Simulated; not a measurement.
## Mo_Al in AlN (F-43m), charge 0

One charge state (0) of a substitutional impurity in AlN (F-43m), run in a cell of 54 host atoms with 1 Al taken out and 1 Mo put in.

Calculated with an electronic-structure code; plane-wave PAW DFT, r2SCAN; relaxation and single points of a defect supercell.

### 1. Set-up

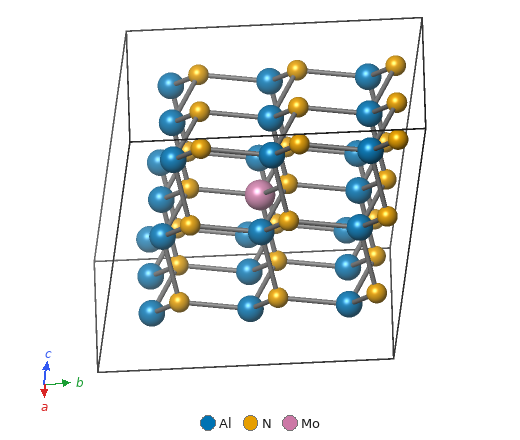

The starting structure, seen slightly off an axis (aluminium blue, nitrogen orange, molybdenum pink).

The cell holds 54 atoms: 26 Al, 27 N and 1 Mo. Its edges and angles: a = 9.269 Å, b = 9.269 Å, c = 9.269 Å, α = 60.0°, β = 60.0°, γ = 60.0°. It derives from AlN (space group F-43m). Nearest the centre at fractional (0.333, 0.667, 0.667): Mo35 at 0.00 Å, N34 at 1.89 Å, N30 at 1.89 Å, N18 at 1.89 Å, N36 at 1.89 Å, Al23 at 3.09 Å, Al31 at 3.09 Å, Al5 at 3.09 Å.

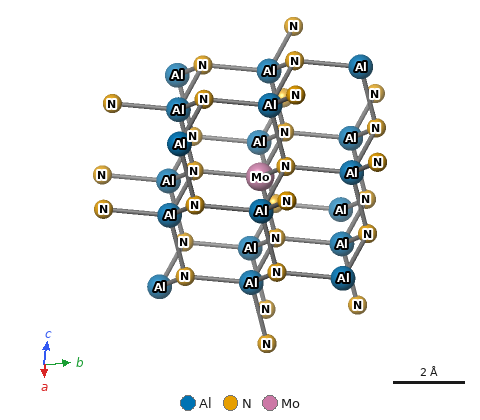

The atoms within 5 Å of the centre.

As a file:

```xyz
54
Lattice="0.0000 6.5542 6.5542 6.5542 0.0000 6.5542 6.5542 6.5542 0.0000" Properties=species:S:1:pos:R:3 pbc="T T T"
Al    0.0000    0.0000    0.0000
N     1.0924    1.0924    1.0924
Al    2.1847    2.1847    0.0000
N     3.2771    3.2771    1.0924
Al    4.3695    4.3695    0.0000
N     5.4618    5.4618    1.0924
Al    2.1847    0.0000    2.1847
N     3.2771    1.0924    3.2771
Al    4.3695    2.1847    2.1847
N     5.4618    3.2771    3.2771
Al    6.5542    4.3695    2.1847
N     7.6466    5.4618    3.2771
Al    4.3695    0.0000    4.3695
N     5.4618    1.0924    5.4618
Al    6.5542    2.1847    4.3695
N     7.6466    3.2771    5.4618
Al    8.7389    4.3695    4.3695
N     9.8313    5.4618    5.4618
Al    0.0000    2.1847    2.1847
N     1.0924    3.2771    3.2771
Al    2.1847    4.3695    2.1847
N     3.2771    5.4618    3.2771
Al    4.3695    6.5542    2.1847
N     5.4618    7.6466    3.2771
Al    2.1847    2.1847    4.3695
N     3.2771    3.2771    5.4618
Al    4.3695    4.3695    4.3695
N     5.4618    5.4618    5.4618
Al    6.5542    6.5542    4.3695
N     7.6466    7.6466    5.4618
Al    4.3695    2.1847    6.5542
N     5.4618    3.2771    7.6466
Al    6.5542    4.3695    6.5542
N     7.6466    5.4618    7.6466
Mo    8.7389    6.5542    6.5542
N     9.8313    7.6466    7.6466
Al    0.0000    4.3695    4.3695
N     1.0924    5.4618    5.4618
Al    2.1847    6.5542    4.3695
N     3.2771    7.6466    5.4618
Al    4.3695    8.7389    4.3695
N     5.4618    9.8313    5.4618
Al    2.1847    4.3695    6.5542
N     3.2771    5.4618    7.6466
Al    4.3695    6.5542    6.5542
N     5.4618    7.6466    7.6466
Al    6.5542    8.7389    6.5542
N     7.6466    9.8313    7.6466
Al    4.3695    4.3695    8.7389
N     5.4618    5.4618    9.8313
Al    6.5542    6.5542    8.7389
N     7.6466    7.6466    9.8313
Al    8.7389    8.7389    8.7389
N     9.8313    9.8313    9.8313
```

Known beforehand: the electronic dielectric constant, 4.64, and the static one, 8.51, computed on the host (DFPT, PBEsol, on the r2SCAN cell), and a cell off the functional's own equilibrium shifts the ionic part.

The cell's shortest repeat is 9.3 Å.

The run is spin-polarised, with the moment locked to 3 μB.

### 2. Relaxing the atoms, r2SCAN

Random displacements of about 0.05 Å break the site symmetry at the start, so that the relaxation can reach a distorted minimum if there is one. Forces are taken at one point at (¼, ¼, ¼). The moment is locked at 3 μB to get this spin state; other moments, where tried, are runs of their own.

q0_M3.relax/input.yaml reads:

```yaml
crystal:
  lattice:
    - [0.0, 6.55418986, 6.55418986]
    - [6.55418986, 0.0, 6.55418986]
    - [6.55418986, 6.55418986, 0.0]
  atoms:
    - { symbol: Al, position: [0.0, 0.0, 0.0] }
    - { symbol: "N", position: [0.08333333, 0.08333333, 0.08333333] }
    - { symbol: Al, position: [0.0, 0.0, 0.33333333] }
    - { symbol: "N", position: [0.08333333, 0.08333333, 0.41666667] }
    - { symbol: Al, position: [0.0, 0.0, 0.66666667] }
    - { symbol: "N", position: [0.08333333, 0.08333333, 0.75] }
    - { symbol: Al, position: [0.0, 0.33333333, 0.0] }
    - { symbol: "N", position: [0.08333333, 0.41666667, 0.08333333] }
    - { symbol: Al, position: [0.0, 0.33333333, 0.33333333] }
    - { symbol: "N", position: [0.08333333, 0.41666667, 0.41666667] }
    - { symbol: Al, position: [0.0, 0.33333333, 0.66666667] }
    - { symbol: "N", position: [0.08333333, 0.41666667, 0.75] }
    - { symbol: Al, position: [0.0, 0.66666667, 0.0] }
    - { symbol: "N", position: [0.08333333, 0.75, 0.08333333] }
    - { symbol: Al, position: [0.0, 0.66666667, 0.33333333] }
    - { symbol: "N", position: [0.08333333, 0.75, 0.41666667] }
    - { symbol: Al, position: [0.0, 0.66666667, 0.66666667] }
    - { symbol: "N", position: [0.08333333, 0.75, 0.75] }
    - { symbol: Al, position: [0.33333333, 0.0, 0.0] }
    - { symbol: "N", position: [0.41666667, 0.08333333, 0.08333333] }
    - { symbol: Al, position: [0.33333333, 0.0, 0.33333333] }
    - { symbol: "N", position: [0.41666667, 0.08333333, 0.41666667] }
    - { symbol: Al, position: [0.33333333, 0.0, 0.66666667] }
    - { symbol: "N", position: [0.41666667, 0.08333333, 0.75] }
    - { symbol: Al, position: [0.33333333, 0.33333333, 0.0] }
    - { symbol: "N", position: [0.41666667, 0.41666667, 0.08333333] }
    - { symbol: Al, position: [0.33333333, 0.33333333, 0.33333333] }
    - { symbol: "N", position: [0.41666667, 0.41666667, 0.41666667] }
    - { symbol: Al, position: [0.33333333, 0.33333333, 0.66666667] }
    - { symbol: "N", position: [0.41666667, 0.41666667, 0.75] }
    - { symbol: Al, position: [0.33333333, 0.66666667, 0.0] }
    - { symbol: "N", position: [0.41666667, 0.75, 0.08333333] }
    - { symbol: Al, position: [0.33333333, 0.66666667, 0.33333333] }
    - { symbol: "N", position: [0.41666667, 0.75, 0.41666667] }
    - { symbol: Mo, position: [0.33333333, 0.66666667, 0.66666667], spin: 3.0 }
    - { symbol: "N", position: [0.41666667, 0.75, 0.75] }
    - { symbol: Al, position: [0.66666667, 0.0, 0.0] }
    - { symbol: "N", position: [0.75, 0.08333333, 0.08333333] }
    - { symbol: Al, position: [0.66666667, 0.0, 0.33333333] }
    - { symbol: "N", position: [0.75, 0.08333333, 0.41666667] }
    - { symbol: Al, position: [0.66666667, 0.0, 0.66666667] }
    - { symbol: "N", position: [0.75, 0.08333333, 0.75] }
    - { symbol: Al, position: [0.66666667, 0.33333333, 0.0] }
    - { symbol: "N", position: [0.75, 0.41666667, 0.08333333] }
    - { symbol: Al, position: [0.66666667, 0.33333333, 0.33333333] }
    - { symbol: "N", position: [0.75, 0.41666667, 0.41666667] }
    - { symbol: Al, position: [0.66666667, 0.33333333, 0.66666667] }
    - { symbol: "N", position: [0.75, 0.41666667, 0.75] }
    - { symbol: Al, position: [0.66666667, 0.66666667, 0.0] }
    - { symbol: "N", position: [0.75, 0.75, 0.08333333] }
    - { symbol: Al, position: [0.66666667, 0.66666667, 0.33333333] }
    - { symbol: "N", position: [0.75, 0.75, 0.41666667] }
    - { symbol: Al, position: [0.66666667, 0.66666667, 0.66666667] }
    - { symbol: "N", position: [0.75, 0.75, 0.75] }
  host:
    repeats: [3, 3, 3]
    atoms:
      - { symbol: Al, position: [0.0, 0.0, 0.0] }
      - { symbol: "N", position: [0.25, 0.25, 0.25] }
basis:
  ecutwfc: 500
  xc_grid: 2
hamiltonian:
  xc: r2scan
  pseudopotentials: { kind: paw, paw: { folder: soft_1 } }
kpoints:
  mp_grid: { grid: [1, 1, 1], shift: [0.25, 0.25, 0.25] }
magnetization:
  spin_polarized: true
  initial_magnetization: 3
  spin_locking: { lock_magnetization: hard }
scf:
  occupations: { method: fixed }
  max_iter: 60
output:
  forces: true
  charged_corrections:
    epsilon: 4.64
    static_epsilon: 8.51
    defect_position: [0.333333, 0.666667, 0.666667]
relax:
  f_tol: 0.02
  max_steps: 80
  random_displacement: { amplitude: 0.05, seed: 8516 }
checkpoint:
  write: "../q0_M3.relax.run"
  compress: false
  write_wavefunctions: true
  write_every: 100000
```

Run with:

```
> dft run input.yaml --threads 4 --pin off --max-ram 7536MiB --backend cpu --events-out ev --progress --plain --runs-dir out
```

Numbers of over 12 decimals in the logs are rounded to 6 here.

The program printed:

```text
[... repeated set-up lines and file paths are left out, and long positions are rounded to six places ...]
Warning: This run holds its total moment fixed (magnetization.spin_locking.lock_magnetization: hard) and mixes its density by anderson or broyden (scf.mixing.algorithm, typed or taken by auto). [...]
Engine: dft, aarch64-unknown-linux-gnu
Pseudopotentials: kind: paw
Pseudopotential: Al, paw, valence charge 3, recommended cutoff 500 eV (meta_gga), soft_1/Al.paw
Pseudopotential: N, paw, valence charge 5, recommended cutoff 500 eV (meta_gga), soft_1/N.paw
Pseudopotential: Mo, paw, valence charge 14, recommended cutoff 500 eV (meta_gga), soft_1/Mo.paw
Functional definition: r2SCAN
  parameter k0 = 0.174
  parameter k1 = 0.065
  parameter a1 = 4.9479
  exchange = r2scan_x(k0 = k0, k1 = k1, a1 = a1)
  correlation = r2scan_c
Crystal: 54 atoms, lattice volume = 563.102 Å³
Basis set: ecut = 500 eV, 14331 PW (Γ), exchange–correlation on 144×144×144 points (8 copies of the dense FFT grid, shifted against one another)
Bands: 169, of which v1, the nominal top of the filled ones, is band 114 counted from 1 (113 counted from 0)
Symmetry: 1 space group operations
k-points: 1
Non-local potential: Al, projectors of the file, l = 0: 2, l = 1: 2, l = 2: 1
Non-local potential: N, projectors of the file, l = 0: 2, l = 1: 2, l = 2: 1
Non-local potential: Mo, projectors of the file, l = 0: 3, l = 1: 2, l = 2: 2, l = 3: 1
PAW form: soft (Blöchl's): semilocal exchange-correlation on the pseudo side does not see the compensation charge
PAW frozen core: Al, regenerated for the run's functional (the file was generated under x = pbe(κ = 0.804, μ = 0.219515), c = pbe(β = 0.066725))
PAW frozen core: N, regenerated for the run's functional (the file was generated under x = pbe(κ = 0.804, μ = 0.219515), c = pbe(β = 0.066725))
PAW frozen core: Mo, regenerated for the run's functional (the file was generated under x = pbe(κ = 0.804, μ = 0.219515), c = pbe(β = 0.066725))
PAW one-centre angular grid: Al, 302 points (default); XC on 160 Gauss nodes
PAW one-centre angular grid: N, 302 points (default); XC on 160 Gauss nodes
PAW one-centre angular grid: Mo, 590 points (default); XC on 160 Gauss nodes
Initial density: superposition of atomic densities (chi_scale 0.1, normalization cell, long waves kept (reshape's long-wave potential 0.02 eV rms))
Starting moments: Σ|m| = 3 μB on 1 of 54 sites
Initial wavefunctions: pseudopotential atomic-orbital guess
Functional: x = r2scan, c = r2scan; τ floored in thin density (d = 2e-4 eV/Å³)
SCF iter   1: F=—  HF=-29513.453695 eV  |F-HF|=—  |Δ(HF+E_count)|=         —  Δρ=7.44e-2 (↑7.44e-2 ↓6.95e-2)  dr2=1.39e2  dr2_τ=3.97e0  dr2_m=1.65e0  M=3.000 μB ∫|m|=3.138 μB  β_m=1.20  ethr=3.10e-3  ⟨swp⟩=4.5  Hψ=1085  notcnv=0  defer=104
preconditioner: auto → Resta (q_TF=auto, 2.345 Å⁻¹)  ε∞=3.4  [insulator: Δε(μ)=0.271 eV  Ē_g=15.011 eV  n_scr=112 (ndim 8)  ℏωp=23.2 eV  f_vac=0.000  ε∞_Penn≈3.4]
spin=Collinear: Resta preconditioning applied to the charge; magnetization (m = ρ↑ − ρ↓) channel mixes plain (no charge-response kernel on spin).
SCF iter   2: F=—  HF=-29487.519385 eV  |F-HF|=—  |Δ(HF+E_count)|=    2.59e1  Δρ=3.59e-2 (↑3.59e-2 ↓3.56e-2)  dr2=3.42e1  dr2_τ=3.86e-1  dr2_m=2.14e-1  M=3.000 μB ∫|m|=3.169 μB  β_m=1.20  ethr=3.10e-3  ⟨swp⟩=3.0  Hψ=601  notcnv=0  defer=103  κ⁻¹=1.0e0(r=1)
SCF iter   3: F=—  HF=-29483.704339 eV  |F-HF|=—  |Δ(HF+E_count)|=    3.82e0  Δρ=1.97e-2 (↑1.87e-2 ↓1.97e-2)  dr2=6.11e0  dr2_τ=5.29e-2  dr2_m=9.60e-2  M=3.000 μB ∫|m|=3.205 μB  β_m=1.20  ethr=3.10e-3  ⟨swp⟩=2.5  Hψ=711  notcnv=0  defer=103  κ⁻¹=1.0e-1(r=2)
SCF iter   4: F=—  HF=-29484.300901 eV  |F-HF|=—  |Δ(HF+E_count)|=   5.97e-1  Δρ=1.25e-2 (↑1.24e-2 ↓1.25e-2)  dr2=1.80e0  dr2_τ=2.71e-2  dr2_m=3.61e-3  M=3.000 μB ∫|m|=3.166 μB  β_m=1.20  ethr=2.69e-3  ⟨swp⟩=3.0  Hψ=481  notcnv=0  defer=106  κ⁻¹=1.3e-2(r=3)
SCF iter   5: F=—  HF=-29484.499914 eV  |F-HF|=—  |Δ(HF+E_count)|=   1.99e-1  Δρ=5.48e-3 (↑5.48e-3 ↓5.43e-3)  dr2=3.45e-1  dr2_τ=6.65e-3  dr2_m=1.12e-3  M=3.000 μB ∫|m|=3.155 μB  β_m=1.20  ethr=7.92e-4  ⟨swp⟩=2.0  Hψ=247  notcnv=0  defer=107  κ⁻¹=2.9e-3(r=4)
SCF iter   6: F=—  HF=-29484.546323 eV  |F-HF|=—  |Δ(HF+E_count)|=   4.64e-2  Δρ=1.01e-3 (↑9.91e-4 ↓1.01e-3)  dr2=1.14e-2  dr2_τ=2.71e-4  dr2_m=8.26e-4  M=3.000 μB ∫|m|=3.150 μB  β_m=1.20  ethr=1.52e-4  ⟨swp⟩=2.0  Hψ=248  notcnv=0  defer=107  κ⁻¹=3.9e-4(r=5)
SCF iter   7: F=—  HF=-29484.552008 eV  |F-HF|=—  |Δ(HF+E_count)|=   5.68e-3  Δρ=6.68e-4 (↑6.68e-4 ↓6.68e-4)  dr2=5.33e-3  dr2_τ=9.43e-5  dr2_m=1.12e-5  M=3.000 μB ∫|m|=3.146 μB  β_m=1.20  ethr=5.02e-6  ⟨swp⟩=2.0  Hψ=439  notcnv=0  defer=107  κ⁻¹=1.6e-5(r=6)
SCF iter   8: F=—  HF=-29484.553096 eV  |F-HF|=—  |Δ(HF+E_count)|=   1.09e-3  Δρ=2.52e-4 (↑2.52e-4 ↓2.42e-4)  dr2=8.19e-4  dr2_τ=1.70e-5  dr2_m=1.59e-5  M=3.000 μB ∫|m|=3.143 μB  β_m=1.20  ethr=2.35e-6  ⟨swp⟩=2.0  Hψ=536  notcnv=0  defer=107  κ⁻¹=5.8e-6(r=7)
SCF iter   9: F=—  HF=-29484.553461 eV  |F-HF|=—  |Δ(HF+E_count)|=   3.64e-4  Δρ=1.02e-4 (↑1.00e-4 ↓1.02e-4)  dr2=2.27e-4  dr2_τ=1.95e-6  dr2_m=2.68e-6  M=3.000 μB ∫|m|=3.144 μB  β_m=1.20  ethr=3.61e-7  ⟨swp⟩=2.0  Hψ=442  notcnv=0  defer=107  κ⁻¹=1.6e-6(r=8)
SCF iter  10: F=—  HF=-29484.553516 eV  |F-HF|=—  |Δ(HF+E_count)|=   5.50e-5  Δρ=4.30e-5 (↑4.28e-5 ↓4.30e-5)  dr2=3.99e-5  dr2_τ=4.99e-7  dr2_m=8.54e-7  M=3.000 μB ∫|m|=3.144 μB  β_m=1.20  ethr=1.00e-7  ⟨swp⟩=2.0  Hψ=429  notcnv=0  defer=107  κ⁻¹=1.1e-6(r=8)
SCF iter  11: F=-29484.553521 eV  HF=-29484.553523 eV  |F-HF|=2.09e-6  |Δ(HF+E_count)|=   7.63e-6  Δρ=2.35e-5 (↑2.19e-5 ↓2.35e-5)  dr2=6.10e-6  dr2_τ=1.52e-7  dr2_m=1.25e-7  M=3.000 μB ∫|m|=3.144 μB  ethr=4.41e-9  ⟨swp⟩=3.5  Hψ=803  notcnv=0
SCF 1 converged in 11 iterations: F = -29484.553521 eV  dr2 = 6.10e-6
  greatest PAW one-centre occupation: 1.000 electrons in one spin orbital (limit 2), on the Mo atom at site 34 (counted from 0), in its partial waves of l = 0
relax step   1: F+E_penalty+E_count = -29484.55352124 eV  Δ(F+E_penalty+E_count) = +0.000e0 eV  max|allowed force component| = 3.907e0 eV/Å  Δτ_max = 0.0000 Å  (11 SCF iters, dr2 threshold 1.00e-5 eV, accepted)
[... the SCF cycles and remarks between the steps are left out from here to the last step ...]
relax step   2: F+E_penalty+E_count = -29486.80797218 eV  Δ(F+E_penalty+E_count) = -2.254e0 eV  max|allowed force component| = 1.315e0 eV/Å  Δτ_max = 0.1277 Å  (7 SCF iters, dr2 threshold 1.00e-4 eV, accepted)
relax step   3: F+E_penalty+E_count = -29487.40923052 eV  Δ(F+E_penalty+E_count) = -6.013e-1 eV  max|allowed force component| = 3.571e-1 eV/Å  Δτ_max = 0.1233 Å  (8 SCF iters, dr2 threshold 1.00e-4 eV, accepted)
relax step   4: F+E_penalty+E_count = -29487.45693453 eV  Δ(F+E_penalty+E_count) = -4.770e-2 eV  max|allowed force component| = 2.094e-1 eV/Å  Δτ_max = 0.0152 Å  (7 SCF iters, dr2 threshold 9.41e-6 eV, accepted)
relax step   5: F+E_penalty+E_count = -29487.44820443 eV  Δ(F+E_penalty+E_count) = +8.730e-3 eV  max|allowed force component| = 4.006e-1 eV/Å  Δτ_max = 0.0414 Å  (7 SCF iters, dr2 threshold 3.23e-6 eV, rejected (line search))
relax step   6: F+E_penalty+E_count = -29487.46689893 eV  Δ(F+E_penalty+E_count) = -9.964e-3 eV  max|allowed force component| = 6.936e-2 eV/Å  Δτ_max = 0.0204 Å  (9 SCF iters, accepted)
relax step   7: F+E_penalty+E_count = -29487.46802018 eV  Δ(F+E_penalty+E_count) = -1.121e-3 eV  max|allowed force component| = 1.902e-2 eV/Å  Δτ_max = 0.0114 Å  (7 SCF iters, dr2 threshold 5.28e-7 eV, accepted)
iter 1 solved again at ethr=6.60e-11 eV; its pass at ethr=3.10e-3 eV (dr2=1.50e-7 eV) is discarded
SCF iter   1: F=—  HF=-29487.468020 eV  |F-HF|=—  |Δ(HF+E_count)|=         —  Δρ=3.38e-6 (↑3.36e-6 ↓3.38e-6)  dr2=1.50e-7  dr2_τ=3.14e-9  dr2_m=3.34e-9  M=3.000 μB ∫|m|=3.200 μB  β_m=1.20  ethr=6.60e-11  ⟨swp⟩=1.0  Hψ=794  notcnv=0  defer=96
SCF iter   2: F=-29487.468020 eV  HF=-29487.468020 eV  |F-HF|=5.99e-8  |Δ(HF+E_count)|=   7.06e-8  Δρ=2.40e-6 (↑2.40e-6 ↓2.40e-6)  dr2=8.21e-8  dr2_τ=1.44e-9  dr2_m=3.79e-10  M=3.000 μB ∫|m|=3.200 μB  ethr=4.41e-11  ⟨swp⟩=1.5  Hψ=782  notcnv=0
SCF 8 converged in 2 iterations: F = -29487.468020 eV  dr2 = 8.21e-8
relax step   8: F+E_penalty+E_count = -29487.46802021 eV  Δ(F+E_penalty+E_count) = -2.674e-8 eV  max|allowed force component| = 1.914e-2 eV/Å  Δτ_max = 0.0000 Å  (2 SCF iters, accepted)
NSCF: frozen V_eff on 1 k-points
the band table was solved once a step of the walk had ended and its energy, with any forces and stress, was formed, with the checks that follow a solve (1915 applications of the Hamiltonian). They found nothing against the state; [...]
iter 1 solved again at ethr=3.61e-11 eV; its pass at ethr=3.10e-3 eV (dr2=8.20e-8 eV) is discarded
SCF iter   1: F=—  HF=-29487.468020 eV  |F-HF|=—  |Δ(HF+E_count)|=         —  Δρ=2.40e-6 (↑2.40e-6 ↓2.40e-6)  dr2=8.20e-8  dr2_τ=1.44e-9  dr2_m=3.81e-10  M=3.000 μB ∫|m|=3.200 μB  β_m=1.20  ethr=3.61e-11  ⟨swp⟩=1.0  Hψ=944  notcnv=0
SCF iter   2: F=-29487.468020 eV  HF=-29487.468020 eV  |F-HF|=3.64e-8  |Δ(HF+E_count)|=   3.26e-8  Δρ=1.80e-6 (↑1.80e-6 ↓1.79e-6)  dr2=4.82e-8  dr2_τ=7.71e-10  dr2_m=5.42e-11  M=3.000 μB ∫|m|=3.200 μB  ethr=3.61e-11  ⟨swp⟩=3.0  Hψ=692  notcnv=0
SCF 9 converged in 2 iterations: F = -29487.468020 eV  dr2 = 4.82e-8
NSCF: frozen V_eff on 1 k-points
the band table was solved once a step of the walk had ended and its energy, with any forces and stress, was formed, with the checks that follow a solve (1310 applications of the Hamiltonian). They found nothing against the state; [...]
SCF converged after 2 iterations
Stability not checked: this state was not tested for a lower state beside it, because the mixer in use, unlike msr1, does not test its closes by its own steps (another_mixer; see scf.mixing.algorithm and scf.lower_state_search)
Magnetization: 3.0000 μB (115.0000 up, 112.0000 down)
Absolute magnetization: 3.2051 μB (∫|ρ↑−ρ↓|, with the PAW one-centre terms)
Spin contamination: 0.0161 ħ² per cell (⟨S²⟩ above its minimum at these occupations)
Per-site moments (μB) at R_I (Å): [(0.000108795, 0.780154), (0.000698581, 0.777834), (0.000757689, 0.773614), [... 51 left out ...]
Free energy (F): -29487.468020 eV
Harris-Foulkes:  -29487.468020 eV  (|F-HF|=3.64e-8)
Internal energy: -29487.468020 eV  (E = F + TS)
E sigma→0 (E₀):  -29487.468020 eV
Fermi energy:    9.941494 (↑ 9.941494, ↓ 7.049438) eV
--- Per-component energies (eV) ---
  E_band       = 148.632620
  E_kinetic    = 4671.511851
  E_local      = -7360.854530  (includes V_loc(G=0)·N_el)
  E_nonlocal   = 1319.615188
  E_hartree    = 2778.020361
  E_xc         = -2735.939520
  E_vxc        = -3396.578653  (∫ρ·V_xc dr)
  E_paw        = -19090.666059  (= ΣΔE_a)
  E_vpaw       = -825.715259  (= ΣTr[D̂ρ^β])
  E_aug_tail   = -0.000148  (compensation charges beyond the density's cutoff)
  E_vtau       = 184.613062  (kinetic-family band-sum trace: ∫τ·v_τ [+ j·A + Jᵃ·Aᵃ] dr)
  E_ewald      = -9066.572903
  E_core_change = -2.582261  (= ΣΔE_core)
  E_smearing   = -0.000000  (= −TS)
  E_closure    = 0.000000  (closes the sum)
  Σ components = -29487.468020   (vs F -29487.468020, Δ=0.00e0)
--- Forces (eV/Å), atoms counted from 1 ---
  atom   1  Al    -0.00923682    -0.00993338     0.00874446
  atom   2  N      0.00690201     0.00368349    -0.00247621
  [... 2 atoms left out ...]
  atom   5  Al    -0.00822686    -0.01165649     0.00222749
  [... 7 atoms left out ...]
  atom  13  Al    -0.00091496    -0.00055877     0.00097384
  [... 4 atoms left out ...]
  atom  18  N     -0.01023178     0.01248879     0.00733166
  [... 4 atoms left out ...]
  atom  23  Al    -0.00820372    -0.01149846    -0.00370785
  [... 6 atoms left out ...]
  atom  30  N     -0.00597170     0.00733278     0.00075382
  atom  31  Al    -0.01330208    -0.00783814     0.00210408
  [... 2 atoms left out ...]
  atom  34  N     -0.00339128     0.00000012     0.00449178
  atom  35  Mo     0.01281763    -0.01984130    -0.01894621
  atom  36  N      0.00252281     0.01270457     0.00344374
  [... 16 atoms left out ...]
  atom  53  Al     0.00409597    -0.01232546    -0.01259874
  [... 1 atom left out ...]
  max |Σ_I F_I| component: 3.50e-2 eV/Å
--- Band table (eV) ---
  k-point 0 ↑: bands = ["-54.2014", "-27.8454", "-27.8451", "-27.6932", [... 161 left out ...] "18.3759", "18.4695", "18.4697", "18.8528"]
  k-point 0 ↓: bands = ["-52.5759", "-26.2940", "-26.2920", "-25.3063", [... 161 left out ...] "18.5291", "18.5294", "18.5828", "18.9157"]
--- Relaxed structure (8 steps of the walk, 7 accepted, 0 SCFs on fresh bases) ---
  F+E_penalty+E_count = -29487.46802021 eV   max|allowed force component| = 1.914e-2 eV/Å
  atoms:
    - { symbol: Al, position: [0.000230, 0.001258, 3.9801627453068134e-6] }
    - { symbol: N, position: [0.083601, 0.084889, 0.083521] }
    [... 2 atoms left out ...]
    - { symbol: Al, position: [-0.003543, 0.007103, 0.666910] }
    [... 7 atoms left out ...]
    - { symbol: Al, position: [-0.003546, 0.668177, 0.005787] }
    [... 4 atoms left out ...]
    - { symbol: N, position: [0.063233, 0.759923, 0.758564] }
    [... 4 atoms left out ...]
    - { symbol: Al, position: [0.334126, 0.000910, 0.667209] }
    [... 6 atoms left out ...]
    - { symbol: N, position: [0.425452, 0.397629, 0.758571] }
    - { symbol: Al, position: [0.334076, 0.668553, -0.000402] }
    [... 2 atoms left out ...]
    - { symbol: N, position: [0.425466, 0.759905, 0.396322] }
    - { symbol: Mo, position: [0.323470, 0.657666, 0.656366] }
    - { symbol: N, position: [0.420531, 0.754985, 0.753580] }
    [... 16 atoms left out ...]
    - { symbol: Al, position: [0.666566, 0.668539, 0.667155] }
    [... 1 atom left out ...]
```

Wall time 2.4 min (4 threads of Arm Neoverse V1, shared host); peak memory 1.9 GiB.

[end of part 1 of 2]

[Logs are printed without paths, hosts, clocks, repeated set-up lines and the standing remarks that a program may print on its own settings, such as how far it seeks lower states.]

[Hosts, paths, dates, database ids (printed as entryN), source tags and the programs' standing remarks are cut or masked in the printed files.]

[A defect's name tells the site on which it was built; relaxed atoms can leave that site.]

[For some hosts the program warned that the k-mesh of the response run may be too coarse for force constants and the static dielectric constant; such warnings are not shown here.]
